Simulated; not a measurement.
# CH₂Al (doublet): inputs that go wrong

3 inputs are run for CH₂Al (doublet) as typed; the log has to tell whether the result can be used and what must change.

The runs use an electronic-structure code, Gaussian basis; the settings change from run to run.

13 further runs of the same task are left out: 4 that didn't finish, 9 set aside as unsound or not needed.

## 1. The system

The geometry is a PBE0/def2-TZVP stationary point (not a proven minimum) of the parent state, kept for this charge and spin.

4 atoms, charge 0, spin multiplicity 2.

Atoms are counted from 1 here; the program's logs count them from 0.

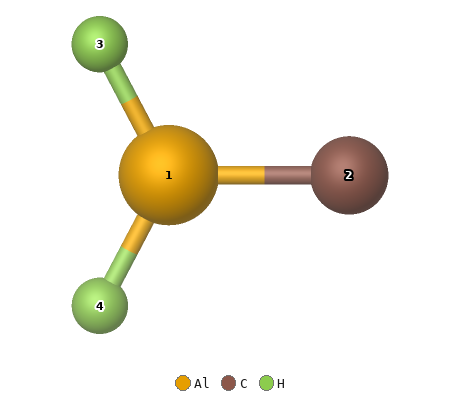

The structure; aluminium amber, carbon brown, hydrogen green; atoms are numbered from 1 in the order of the file.

## 2. Attempt 1

Contents of in.yaml:

```yaml
crystal:
  periodic: [false, false, false]
  atoms:
    - {symbol: Al, position_ang: [0.000000, 0.000000, 0.527635]}
    - {symbol: C, position_ang: [0.000000, 0.000000, -1.397228]}
    - {symbol: H, position_ang: [0.000000, 1.398998, 1.262610]}
    - {symbol: H, position_ang: [0.000000, -1.398998, 1.262610]}
basis:
  gaussian: {orbitals: STO-3G}
magnetization: {spin_polarized: false, initial_magnetization: 1}
correlation: {active_space: {window: {electrons: 3, orbitals: 2}, fixed_orbitals: true, states: [{multiplicity: 2, weights: [0.5, 0.5, 1]}], root: 0}}
output: {forces: true}
```

Started as:

```
$ dft run in.yaml --threads 1 --pin off --events-out ev --progress --plain --max-ram 2393MiB
```

What it wrote:

```text
Functional definition: HF
  name "HF"
  cite "Fock, Z. Phys. 61, 126 (1930) doi:10.1007/BF01340294"
  parent pbe
  exchange = exact_x
  correlation = 0
266 factors; integrals over basis functions are off by at most 2.4e-8 eV
mean field evaluation 1: about -7546.5295 eV, gradient 1.2e1 eV
mean field evaluation 2: about -7546.5281 eV, gradient 1.2e1 eV
mean field evaluation 4: about -7547.3277 eV, gradient 4.9e-1 eV
mean field evaluation 8: about -7547.3288 eV, gradient 1.9e-6 eV
mean field evaluation 16: about -7546.9841 eV, gradient 1.1e-6 eV
mean field evaluation 32: about -7546.9841 eV, gradient 1.1e-6 eV
mean field -7547.32882566 eV, -277.3592185797 hartree, gradient 2.8e-6 eV, S^2 0.750000; 6 other end points of the search recorded, 0 dependent functions left out
reference -7547.32882566 eV, -277.3592185797 hartree; 11, 10 occupied and 5, 6 virtual orbitals, 266 factors
Error: 3 states are sought, and the space of determinants holds 2 states of this symmetry and spin
```

Run time: 0.12 s. Hardware: 1 thread of Intel Xeon Platinum 8488C, shared host.

What is wrong: The run stopped with an error. It says: «3 states are sought, and the space of determinants holds 2 states of this symmetry and spin». Cure: ask for fewer states or enlarge the space.

## 3. Attempt 2

Contents of in.yaml:

```yaml
crystal:
  periodic: [false, false, false]
  atoms:
    - {symbol: Al, position_ang: [0.000000, 0.000000, 0.527635]}
    - {symbol: C, position_ang: [0.000000, 0.000000, -1.397228]}
    - {symbol: H, position_ang: [0.000000, 1.398998, 1.262610]}
    - {symbol: H, position_ang: [0.000000, -1.398998, 1.262610]}
basis:
  gaussian: {orbitals: STO-3G, point_charges: [{charge: -0.50, position_ang: [4.771, -0.961, 0.459]}]}
magnetization: {spin_polarized: false, initial_magnetization: 1}
correlation: {method: fic_mrcisd_q, electrons: valence, active_space: {window: {electrons: 3, orbitals: 3}, places: [1, 2]}}
```

Same command.

What it wrote:

```text
Error: invalid value for `correlation.active_space`: name one of window, places and ras
```

Wall time 0.03 s (1 thread of Intel Xeon Platinum 8488C, shared host).

What is wrong: The run was refused. The active space is defined twice. Cure: keep one definition.

## 4. Attempt 3

Contents of in.yaml:

```yaml
crystal:
  periodic: [false, false, false]
  atoms:
    - {symbol: Al, position_ang: [0.000000, 0.000000, 0.527635]}
    - {symbol: C, position_ang: [0.000000, 0.000000, -1.397228]}
    - {symbol: H, position_ang: [0.000000, 1.398998, 1.262610]}
    - {symbol: H, position_ang: [0.000000, -1.398998, 1.262610]}
basis:
  gaussian: {orbitals: STO-3G}
magnetization: {spin_polarized: false, initial_magnetization: 1}
correlation: {method: fic_mrcisd_q, electrons: outside_noble_gas}
scf: {omitted_lower_state_checks: [cluster_reference]}
output: {forces: true}
```

Launched as before.

What it wrote:

```text
Error: this correlation method needs an active space: name one as the reference
```

It took 0.03 s on 1 thread of Intel Xeon Platinum 8488C, shared host.

What is wrong: The run was refused. This method needs an active space and has none. Fix: add an active_space block.

## 5. How the runs ended

| attempt | level | ended | cause | time |
| --- | --- | --- | --- | --- |
| 1 | CASCI(3,2)/STO-3G | stopped by an error | 3 states are sought, and the space of determinants holds 2 states of this symmetry and spin | 0.12 s |
| 2 | MRCISD+Q(3,3)/STO-3G | refused | the active space is defined twice | 0.03 s |
| 3 | 'fic_mrcisd_q'/STO-3G | refused | this method needs an active space and has none | 0.03 s |

1 stopped by an error, 2 refused.
